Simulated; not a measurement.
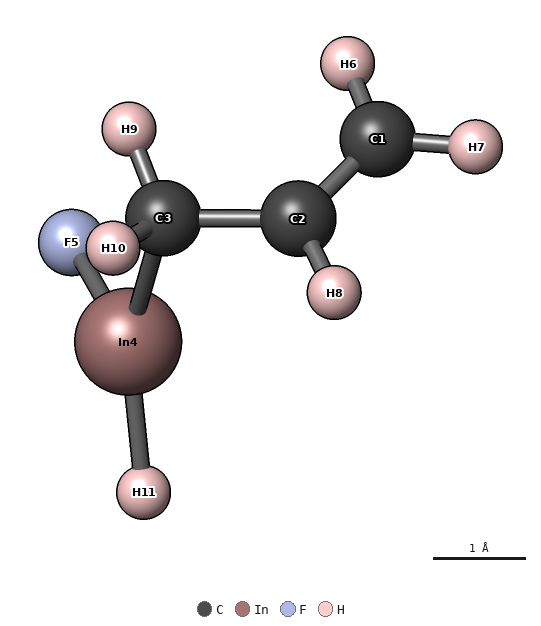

Fig. 1: The starting structure (ball-and-stick view, seen at a tilt; atoms are numbered from 1 in the order of the input). Sticks mark near contacts. Bond lengths as drawn: C–C 1.33 to 1.48 Å, C–H 1.08 to 1.09 Å, C–In 2.15 Å, F–In 1.97 Å and H–In 1.71 Å.

## C3H6FIn: molecular dynamics

- system: C3H6FIn, SMILES C=C[CH2][InH][F]
- method: RKS BLYP-d3bj/def2-SVP

The geometry comes from this level: PBE0-D4/def2-TZVP. Figures and captions count atoms from 1; the log counts them from 0 in places.

### Input
```yaml
crystal:
  periodic: [false, false, false]
  atoms:
    - {symbol: C, position_ang: [-1.437983, 0.776687, -0.889444]}
    - {symbol: C, position_ang: [-0.584426, -0.245018, -0.867764]}
    - {symbol: C, position_ang: [0.849117, -0.169458, -0.497413]}
    - {symbol: In, position_ang: [0.961635, -0.648689, 1.600463]}
    - {symbol: F, position_ang: [1.484498, 0.988507, 2.561365]}
    - {symbol: H, position_ang: [-1.120937, 1.787732, -0.652533]}
    - {symbol: H, position_ang: [-2.477959, 0.633810, -1.155387]}
    - {symbol: H, position_ang: [-0.961625, -1.236278, -1.115562]}
    - {symbol: H, position_ang: [1.254144, 0.839478, -0.583844]}
    - {symbol: H, position_ang: [1.464992, -0.863799, -1.069527]}
    - {symbol: H, position_ang: [0.634043, -1.919875, 2.690249]}
basis:
  gaussian: {orbitals: def2-SVP}
hamiltonian: {xc: {name: BLYP}, dispersion: d3bj}
md: {timestep: 1 fs, n_steps: 30, ensemble: nvt_nose_hoover, temperature: 300, initial_velocities: maxwell_boltzmann, seed: 281}
```

Machine: 4 threads of Arm Neoverse V2, 23 GiB of memory available, shared host.

Run as:
```bash
dft run in.yaml --threads 4 --pin off --events-out ev --progress --plain --max-ram 10444MiB
```

### Log
```
Functional definition: BLYP
  name "BLYP"
  cite "Becke, Phys. Rev. A 38, 3098 (1988) doi:10.1103/PhysRevA.38.3098"
  cite "Lee, Yang & Parr, Phys. Rev. B 37, 785 (1988) doi:10.1103/PhysRevB.37.785"
  parameter beta = 0.0042
  parameter a = 0.04918
  parameter b = 0.132
  parameter c = 0.2533
  parameter d = 0.349
  exchange = b88_x(beta = beta)
  correlation = lyp_c(a = a, b = b, c = c, d = d)
1286 factors; their error is unknown
mean field evaluation 1: about -11075.9301 eV, gradient 7.8e1 eV
mean field evaluation 2: about -10998.6075 eV, gradient 1.9e2 eV
mean field evaluation 4: about -11090.1252 eV, gradient 2.4e1 eV
mean field evaluation 8: about -11091.2870 eV, gradient 1.6e-1 eV
mean field evaluation 16: about -11091.2370 eV, gradient 2.1e-3 eV
mean field -11091.23701055 eV, -407.5954422271 hartree, gradient 4.6e-6 eV, S^2 0.000000; 0 other end points of the search recorded, 0 dependent functions left out
the calculation of the forces begins
reference -11091.23738379 eV, -407.5954559435 hartree; 27, 27 occupied and 85, 85 virtual orbitals, 1286 factors
md step     0: t =     0.00 fs  T =   300.0 K  F+E_penalty+E_count = -11091.71741557 eV  E_kin = 0.349002 eV  conserved = -11091.36841357 eV  (30 SCF iters)
these checks for a lower state are left out or cut short: starts, cluster_reference, orbital_swaps, neighbouring_geometries, increment
1286 factors; their error is unknown
mean field -11091.22025416 eV, -407.5948264413 hartree, gradient 8.5e-6 eV, S^2 0.000000; 0 other end points of the search recorded, 0 dependent functions left out
the calculation of the forces begins
reference -11091.22062715 eV, -407.5948401482 hartree; 27, 27 occupied and 85, 85 virtual orbitals, 1286 factors
md step     1: t =     1.00 fs  T =   285.8 K  F+E_penalty+E_count = -11091.70043193 eV  E_kin = 0.332500 eV  conserved = -11091.36793200 eV  (34 SCF iters, 3 dispersion substeps)
[... from here on the SCF iterations and repeated set-up lines of each step are left out, up to the last step ...]
md step     2: t =     2.00 fs  T =   266.7 K  F+E_penalty+E_count = -11091.67773637 eV  E_kin = 0.310252 eV  conserved = -11091.36748869 eV  (34 SCF iters, 3 dispersion substeps)
md step     3: t =     3.00 fs  T =   247.9 K  F+E_penalty+E_count = -11091.65603872 eV  E_kin = 0.288423 eV  conserved = -11091.36762948 eV  (34 SCF iters, 3 dispersion substeps)
md step     4: t =     4.00 fs  T =   229.5 K  F+E_penalty+E_count = -11091.63443761 eV  E_kin = 0.266943 eV  conserved = -11091.36752756 eV  (34 SCF iters, 3 dispersion substeps)
md step     5: t =     5.00 fs  T =   213.2 K  F+E_penalty+E_count = -11091.61484841 eV  E_kin = 0.248048 eV  conserved = -11091.36686192 eV  (33 SCF iters, 3 dispersion substeps)
md step     6: t =     6.00 fs  T =   206.4 K  F+E_penalty+E_count = -11091.60645209 eV  E_kin = 0.240057 eV  conserved = -11091.36649942 eV  (34 SCF iters, 3 dispersion substeps)
md step     7: t =     7.00 fs  T =   212.9 K  F+E_penalty+E_count = -11091.61438116 eV  E_kin = 0.247689 eV  conserved = -11091.36685305 eV  (33 SCF iters, 3 dispersion substeps)
md step     8: t =     8.00 fs  T =   229.2 K  F+E_penalty+E_count = -11091.63379592 eV  E_kin = 0.266668 eV  conserved = -11091.36736339 eV  (33 SCF iters, 3 dispersion substeps)
md step     9: t =     9.00 fs  T =   249.3 K  F+E_penalty+E_count = -11091.65729275 eV  E_kin = 0.290043 eV  conserved = -11091.36757991 eV  (33 SCF iters, 3 dispersion substeps)
md step    10: t =    10.00 fs  T =   269.4 K  F+E_penalty+E_count = -11091.68089566 eV  E_kin = 0.313411 eV  conserved = -11091.36792707 eV  (33 SCF iters, 3 dispersion substeps)
md step    11: t =    11.00 fs  T =   284.4 K  F+E_penalty+E_count = -11091.69883113 eV  E_kin = 0.330847 eV  conserved = -11091.36855298 eV  (33 SCF iters, 3 dispersion substeps)
md step    12: t =    12.00 fs  T =   287.5 K  F+E_penalty+E_count = -11091.70233262 eV  E_kin = 0.334414 eV  conserved = -11091.36862268 eV  (33 SCF iters, 3 dispersion substeps)
md step    13: t =    13.00 fs  T =   277.4 K  F+E_penalty+E_count = -11091.69013790 eV  E_kin = 0.322765 eV  conserved = -11091.36821261 eV  (34 SCF iters, 3 dispersion substeps)
md step    14: t =    14.00 fs  T =   258.3 K  F+E_penalty+E_count = -11091.66759431 eV  E_kin = 0.300488 eV  conserved = -11091.36808122 eV  (34 SCF iters, 3 dispersion substeps)
md step    15: t =    15.00 fs  T =   232.8 K  F+E_penalty+E_count = -11091.63744176 eV  E_kin = 0.270769 eV  conserved = -11091.36777883 eV  (34 SCF iters, 3 dispersion substeps)
md step    16: t =    16.00 fs  T =   205.2 K  F+E_penalty+E_count = -11091.60458933 eV  E_kin = 0.238738 eV  conserved = -11091.36708560 eV  (34 SCF iters, 3 dispersion substeps)
md step    17: t =    17.00 fs  T =   183.5 K  F+E_penalty+E_count = -11091.57877986 eV  E_kin = 0.213441 eV  conserved = -11091.36670210 eV  (31 SCF iters, 3 dispersion substeps)
md step    18: t =    18.00 fs  T =   172.2 K  F+E_penalty+E_count = -11091.56568697 eV  E_kin = 0.200354 eV  conserved = -11091.36683003 eV  (35 SCF iters, 3 dispersion substeps)
md step    19: t =    19.00 fs  T =   170.9 K  F+E_penalty+E_count = -11091.56408833 eV  E_kin = 0.198813 eV  conserved = -11091.36691868 eV  (35 SCF iters, 3 dispersion substeps)
md step    20: t =    20.00 fs  T =   178.8 K  F+E_penalty+E_count = -11091.57298064 eV  E_kin = 0.207948 eV  conserved = -11091.36684321 eV  (33 SCF iters, 3 dispersion substeps)
md step    21: t =    21.00 fs  T =   195.7 K  F+E_penalty+E_count = -11091.59289470 eV  E_kin = 0.227641 eV  conserved = -11091.36725999 eV  (34 SCF iters, 3 dispersion substeps)
md step    22: t =    22.00 fs  T =   216.5 K  F+E_penalty+E_count = -11091.61763161 eV  E_kin = 0.251823 eV  conserved = -11091.36804889 eV  (34 SCF iters, 3 dispersion substeps)
md step    23: t =    23.00 fs  T =   232.7 K  F+E_penalty+E_count = -11091.63640351 eV  E_kin = 0.270654 eV  conserved = -11091.36825925 eV  (34 SCF iters, 3 dispersion substeps)
md step    24: t =    24.00 fs  T =   240.8 K  F+E_penalty+E_count = -11091.64557877 eV  E_kin = 0.280119 eV  conserved = -11091.36826660 eV  (35 SCF iters, 3 dispersion substeps)
md step    25: t =    25.00 fs  T =   239.9 K  F+E_penalty+E_count = -11091.64447848 eV  E_kin = 0.279073 eV  conserved = -11091.36852556 eV  (34 SCF iters, 3 dispersion substeps)
md step    26: t =    26.00 fs  T =   228.1 K  F+E_penalty+E_count = -11091.63013034 eV  E_kin = 0.265348 eV  conserved = -11091.36822040 eV  (35 SCF iters, 3 dispersion substeps)
md step    27: t =    27.00 fs  T =   209.2 K  F+E_penalty+E_count = -11091.60697612 eV  E_kin = 0.243322 eV  conserved = -11091.36740139 eV  (35 SCF iters, 3 dispersion substeps)
md step    28: t =    28.00 fs  T =   192.1 K  F+E_penalty+E_count = -11091.58639727 eV  E_kin = 0.223456 eV  conserved = -11091.36698713 eV  (34 SCF iters, 3 dispersion substeps)
md step    29: t =    29.00 fs  T =   182.0 K  F+E_penalty+E_count = -11091.57454312 eV  E_kin = 0.211751 eV  conserved = -11091.36713301 eV  (35 SCF iters, 3 dispersion substeps)
these checks for a lower state are left out or cut short: starts, cluster_reference, orbital_swaps, neighbouring_geometries, increment
1286 factors; their error is unknown
mean field -11091.10039509 eV, -407.5904217017 hartree, gradient 1.1e-5 eV, S^2 0.000000; 0 other end points of the search recorded, 0 dependent functions left out
the calculation of the forces begins
reference -11091.10076822 eV, -407.5904354141 hartree; 27, 27 occupied and 85, 85 virtual orbitals, 1286 factors
1286 factors; their error is unknown
mean field evaluation 256: about -10982.6536 eV, gradient 2.0e2 eV
mean field -11091.10039509 eV, -407.5904217017 hartree, gradient 1.8e-5 eV, S^2 0.000000; 1 other end points of the search recorded, 0 dependent functions left out
the calculation of the forces begins
reference -11091.10076822 eV, -407.5904354141 hartree; 27, 27 occupied and 85, 85 virtual orbitals, 1286 factors
md step    30: t =    30.00 fs  T =   178.3 K  F+E_penalty+E_count = -11091.56996175 eV  E_kin = 0.207421 eV  conserved = -11091.36718345 eV  (32 SCF iters, 3 dispersion substeps)
```

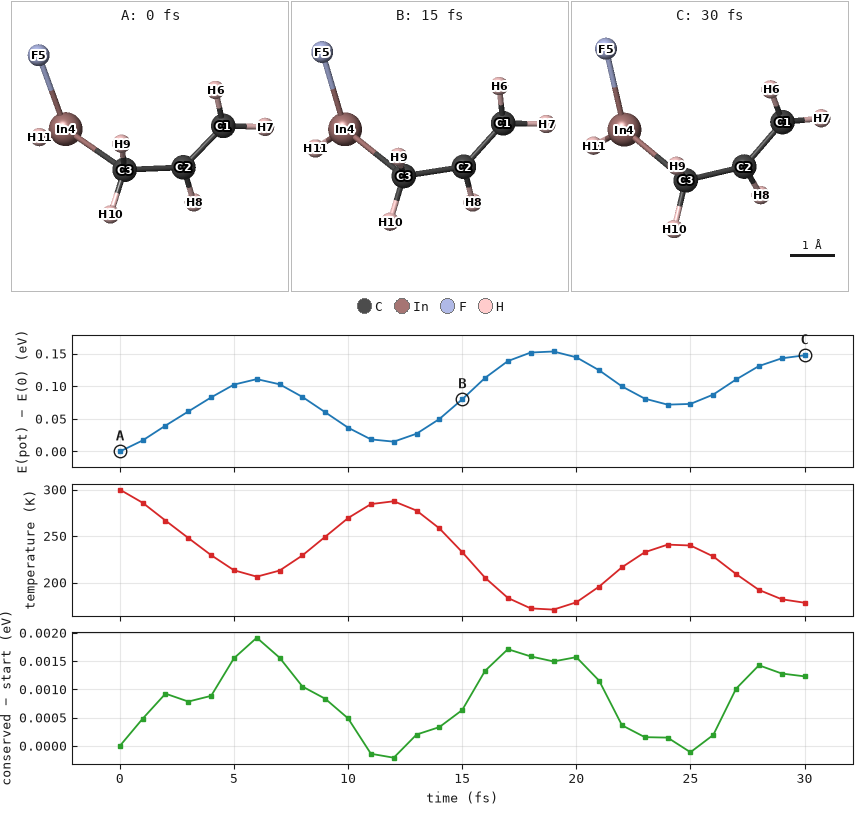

Fig. 2: Frames of the molecular dynamics (ball-and-stick, seen at a tilt) above the curves, on which the letters mark them. The trajectory kept here has 31 frames over 30 fs. The temperature starts at 300 K, ranges from 171 to 300 K and averages 204 K over the second half. The potential energy ends 0.147 eV above its first value. The conserved quantity stays within 0.0021 eV. After an unweighted best fit of the last frame on the first, the root-mean-square displacement is 0.22 Å, and F5 has moved furthest (0.47 Å).

```
Total energy: -11091.57033488 eV, -407.6076916704 hartree
Atom 0 at    -1.431046     0.890410    -0.814356 Å, force     1.461331     0.149967     0.360305 eV/Å
Atom 1 at    -0.602569    -0.182694    -0.866567 Å, force    -0.759215    -0.349558    -0.229113 eV/Å
Atom 2 at     0.869013    -0.340125    -0.654285 Å, force     0.407242    -0.784761    -0.280588 eV/Å
Atom 3 at     0.987425    -0.661839     1.604473 Å, force     0.241979     0.149383    -0.033880 eV/Å
Atom 4 at     1.314445     1.092694     2.595052 Å, force    -0.152659    -0.628405    -0.340754 eV/Å
Atom 5 at    -0.970447     1.864089    -0.605765 Å, force    -0.377344     0.429506    -0.026589 eV/Å
Atom 6 at    -2.506272     0.755182    -0.901625 Å, force    -0.339187     0.189530    -0.119481 eV/Å
Atom 7 at    -1.192772    -1.093182    -1.044811 Å, force     0.392689    -0.629636    -0.026918 eV/Å
Atom 8 at     1.521078     0.513495    -0.893632 Å, force    -0.199680     0.469815     0.132610 eV/Å
Atom 9 at     1.335773    -1.221817    -1.215516 Å, force    -0.670342     0.583291     0.719548 eV/Å
Atom 10 at     0.769142    -2.106648     2.643260 Å, force    -0.004813     0.420869    -0.155141 eV/Å
Dipole moment:    -0.051873    -0.474523    -0.394992 e Å
```

### Trajectory as extended XYZ (Å, eV, eV/Å), 9 of the 31 frames kept, from step=0 to step=30
```
11
Properties=species:S:1:pos:R:3:forces:R:3 step=0 time_fs=0.0 energy=-11091.71742 temperature=300.0
C    -1.4380    0.7767   -0.8894   -0.4529   0.4941  -0.0202
C    -0.5844   -0.2450   -0.8678    0.4527  -0.4347  -0.0065
C     0.8491   -0.1695   -0.4974   -0.0644   0.0092  -0.2789
In    0.9616   -0.6487    1.6005    0.0082  -0.4946   0.0247
F     1.4845    0.9885    2.5614    0.1830   0.6280   0.3892
H    -1.1209    1.7877   -0.6525    0.1561   0.5387   0.1294
H    -2.4780    0.6338   -1.1554   -0.5750  -0.0528  -0.1402
H    -0.9616   -1.2363   -1.1156   -0.1825  -0.5246  -0.1196
H     1.2541    0.8395   -0.5838    0.2239   0.4816  -0.0098
H     1.4650   -0.8638   -1.0695    0.3465  -0.3591  -0.2306
H     0.6340   -1.9199    2.6902   -0.0957  -0.2857   0.2625
11
Properties=species:S:1:pos:R:3:forces:R:3 step=4 time_fs=4.0 energy=-11091.63444 temperature=229.5
C    -1.4413    0.7863   -0.8752   -0.5587   1.0924  -0.0925
C    -0.5725   -0.2270   -0.8581   -1.1263  -1.2456  -0.6200
C     0.8445   -0.1915   -0.5148    1.3924   0.6067  -0.3081
In    0.9643   -0.6495    1.6010    0.0601  -0.4071  -0.0401
F     1.4617    0.9988    2.5612    0.1400   0.5436   0.3805
H    -1.0713    1.8108   -0.6465   -0.4958  -0.1483  -0.0929
H    -2.4973    0.5844   -1.1732    0.4491   0.4422   0.2491
H    -1.0737   -1.1965   -1.1266    0.7741   0.0880   0.2141
H     1.3706    0.7934   -0.6751   -0.5711  -0.3454   0.2388
H     1.4599   -0.9304   -1.0420    0.0272  -0.4126  -0.1759
H     0.6840   -1.9832    2.6380   -0.0909  -0.2139   0.2469
11
Properties=species:S:1:pos:R:3:forces:R:3 step=8 time_fs=8.0 energy=-11091.63380 temperature=229.2
C    -1.4500    0.8081   -0.8620    0.7731   0.2210  -0.0011
C    -0.5733   -0.2224   -0.8554   -1.2047   0.0545  -0.4381
C     0.8558   -0.2085   -0.5361    1.4597  -1.2548  -0.6510
In    0.9670   -0.6510    1.6016    0.0831  -0.6134   0.2086
F     1.4401    1.0134    2.5641    0.0662   0.3552   0.3098
H    -1.0863    1.8271   -0.6499   -0.3688   0.1163  -0.0114
H    -2.4764    0.5940   -1.1616   -0.3496   0.3341   0.0714
H    -1.0849   -1.1632   -1.1123    0.5065  -0.5166   0.0559
H     1.4163    0.7177   -0.7348   -0.2096   0.3512   0.1227
H     1.4561   -1.0473   -1.0379   -0.7346   0.6934   0.4013
H     0.7208   -2.0739    2.6198   -0.0213   0.2592  -0.0682
11
Properties=species:S:1:pos:R:3:forces:R:3 step=11 time_fs=11.0 energy=-11091.69883 temperature=284.4
C    -1.4516    0.8271   -0.8523    0.6250  -0.6391  -0.1761
C    -0.5839   -0.2199   -0.8573   -0.2429   0.6942  -0.0607
C     0.8764   -0.2295   -0.5572   -0.4755  -0.3950   0.1951
In    0.9692   -0.6526    1.6021    0.1394  -0.5540   0.2515
F     1.4242    1.0263    2.5680   -0.0007   0.1692   0.2207
H    -1.1356    1.8469   -0.6546    0.1029   0.5094   0.1377
H    -2.4818    0.6366   -1.1422   -0.4721   0.1154   0.0204
H    -1.0389   -1.1799   -1.0935   -0.0344  -0.6442  -0.0885
H     1.4243    0.6852   -0.7657    0.1760   0.6205  -0.0021
H     1.3910   -1.0823   -1.0034    0.1942  -0.3209  -0.3396
H     0.7455   -2.1212    2.6028   -0.0117   0.4445  -0.1585
11
Properties=species:S:1:pos:R:3:forces:R:3 step=15 time_fs=15.0 energy=-11091.63744 temperature=232.8
C    -1.4491    0.8472   -0.8415   -0.6756   0.1443  -0.3185
C    -0.6003   -0.2115   -0.8608    0.5893  -0.5984  -0.0083
C     0.8986   -0.2590   -0.5831   -0.9073   0.7488   0.2015
In    0.9722   -0.6553    1.6031    0.2517  -0.0939   0.0323
F     1.4030    1.0446    2.5746   -0.0782  -0.0969   0.0685
H    -1.1886    1.9163   -0.6466    0.2999  -0.5955  -0.0069
H    -2.5281    0.7081   -1.1081    0.5482  -0.0799   0.2178
H    -0.9781   -1.2558   -1.0748   -0.1825   0.8496   0.0782
H     1.4471    0.6959   -0.8033   -0.1464  -0.6153   0.0970
H     1.3331   -1.1728   -1.0046    0.3538   0.0594  -0.3620
H     0.7763   -2.1279    2.5617   -0.0528   0.2779   0.0004
11
Properties=species:S:1:pos:R:3:forces:R:3 step=19 time_fs=19.0 energy=-11091.56409 temperature=170.9
C    -1.4525    0.8671   -0.8344    0.2690  -0.4858  -0.0974
C    -0.6094   -0.2079   -0.8641    1.0613   0.4417   0.2483
C     0.9089   -0.2820   -0.6064   -1.1169  -0.7792  -0.0020
In    0.9755   -0.6581    1.6042    0.3775   0.5772  -0.3802
F     1.3811    1.0622    2.5818   -0.1359  -0.3339  -0.0871
H    -1.1935    1.9192   -0.6361    0.5732  -0.1300   0.0560
H    -2.5190    0.7654   -1.0478   -0.2978  -0.3731  -0.0531
H    -0.9522   -1.2354   -1.0502   -0.7461   0.0589  -0.1424
H     1.4594    0.6410   -0.8308    0.2692   0.0156  -0.0908
H     1.3242   -1.2471   -1.0554   -0.1293   1.1902   0.2208
H     0.7985   -2.0961    2.5230   -0.1241  -0.1817   0.3279
11
Properties=species:S:1:pos:R:3:forces:R:3 step=22 time_fs=22.0 energy=-11091.61763 temperature=216.5
C    -1.4540    0.8788   -0.8302    0.7349  -1.0653  -0.0052
C    -0.6080   -0.2028   -0.8647    0.6761   0.9027   0.2185
C     0.9075   -0.3036   -0.6236   -1.5879   0.5077   0.6481
In    0.9784   -0.6598    1.6047    0.4202   0.8012  -0.5132
F     1.3640    1.0737    2.5868   -0.1651  -0.4786  -0.1909
H    -1.1438    1.9009   -0.6239    0.4623   0.3645   0.0770
H    -2.5267    0.7754   -1.0036   -0.2781  -0.2780  -0.0814
H    -0.9995   -1.2011   -1.0426   -0.6677  -0.4015  -0.1853
H     1.4883    0.5907   -0.8572    0.2167   0.3509  -0.0512
H     1.3115   -1.2022   -1.0803    0.3306  -0.4083  -0.3269
H     0.8035   -2.0849    2.5230   -0.1421  -0.2952   0.4107
11
Properties=species:S:1:pos:R:3:forces:R:3 step=26 time_fs=26.0 energy=-11091.63013 temperature=228.1
C    -1.4483    0.8847   -0.8241    0.8173   0.1006   0.3086
C    -0.6006   -0.1892   -0.8641   -0.8795  -0.7630  -0.3029
C     0.8898   -0.3258   -0.6399   -0.1277   0.7368   0.1243
In    0.9827   -0.6611    1.6048    0.3595   0.4840  -0.2734
F     1.3399    1.0856    2.5921   -0.1729  -0.6015  -0.2909
H    -1.0314    1.9029   -0.6032   -0.4254  -0.4332  -0.1945
H    -2.5521    0.7583   -0.9525    0.6588   0.1246   0.0220
H    -1.1289   -1.1799   -1.0502    0.5594   0.6494   0.1291
H     1.5397    0.5555   -0.8928   -0.5696  -0.1568   0.2722
H     1.3335   -1.1946   -1.1539   -0.1415  -0.2352   0.0759
H     0.7923   -2.1023    2.5730   -0.0785   0.0942   0.1296
11
Properties=species:S:1:pos:R:3:forces:R:3 step=30 time_fs=30.0 energy=-11091.56996 temperature=178.3
C    -1.4310    0.8904   -0.8144    1.4613   0.1500   0.3603
C    -0.6026   -0.1827   -0.8666   -0.7592  -0.3496  -0.2291
C     0.8690   -0.3401   -0.6543    0.4072  -0.7848  -0.2806
In    0.9874   -0.6618    1.6045    0.2420   0.1494  -0.0339
F     1.3144    1.0927    2.5951   -0.1527  -0.6284  -0.3408
H    -0.9704    1.8641   -0.6058   -0.3773   0.4295  -0.0266
H    -2.5063    0.7552   -0.9016   -0.3392   0.1895  -0.1195
H    -1.1928   -1.0932   -1.0448    0.3927  -0.6296  -0.0269
H     1.5211    0.5135   -0.8936   -0.1997   0.4698   0.1326
H     1.3358   -1.2218   -1.2155   -0.6703   0.5833   0.7195
H     0.7691   -2.1066    2.6433   -0.0048   0.4209  -0.1551
```

### Summary

| quantity | value |
| --- | --- |
| outcome | finished |
| mean temperature over the second half | 204 K |
| trajectory | 30 steps, 30 fs |
| ensemble | nvt_nose_hoover |
| temperature in the input | 300 K |
| time step | 1 fs |
| potential energy (last step) | −11091.5703 eV |
| mean-field energy (last step) | −11091.1008 eV |
| dispersion energy (last step) | −0.4696 eV |
| SCF solution under orbital rotations (last step) | stable |
| largest force (length of the vector) (last step) | 1.513 eV/Å |
| dipole moment (last step) | 2.98 D |
| wall time | 34 s (CPU time 2.1 min) |
| peak memory | 0.45 GiB |

### Remarks

So short a trajectory is not equilibrated. The temperature stays far from the 300 K of the thermostat over the second half: the run isn't equilibrated.
